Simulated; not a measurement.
# Relaxation around a V interstitial in Li₃VO₄

A V interstitial in Li₃VO₄, a crystal with space group Pmn2₁: charge state +1, in a supercell of 65 atoms whose total spin moment was set to 2 μB. The atoms were relaxed with PBEsol.

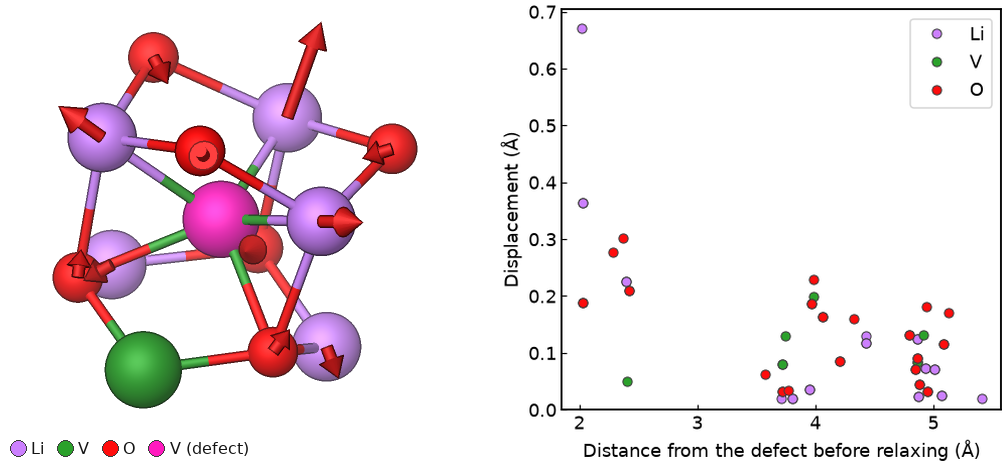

Left: the surroundings of the defect before relaxing, with arrows 2 times as long as the displacements. Right: how far each other atom moves.

The nearest neighbours of the V atom are three Li and two O. Some of them move toward it and others away: Li from 2.02–2.03 Å to 2.40–2.48 Å; O from 2.02 Å to 1.98 Å. Four O, two Li and one V from farther out come as near as that, 1.99–2.59 Å away. The largest displacement of another atom is 0.67 Å; beyond 4.8 Å, half the shortest distance between a defect and its periodic image, no atom moves by more than 0.19 Å.

Run time: 3.2 min on 4 threads of Intel Xeon 6975P-C (Granite Rapids), shared host (relaxation of atoms, PBEsol, spin-polarised, Li24V9O32, 65 atoms, charge +1, k-mesh 1×1×1, cutoff 420 eV).
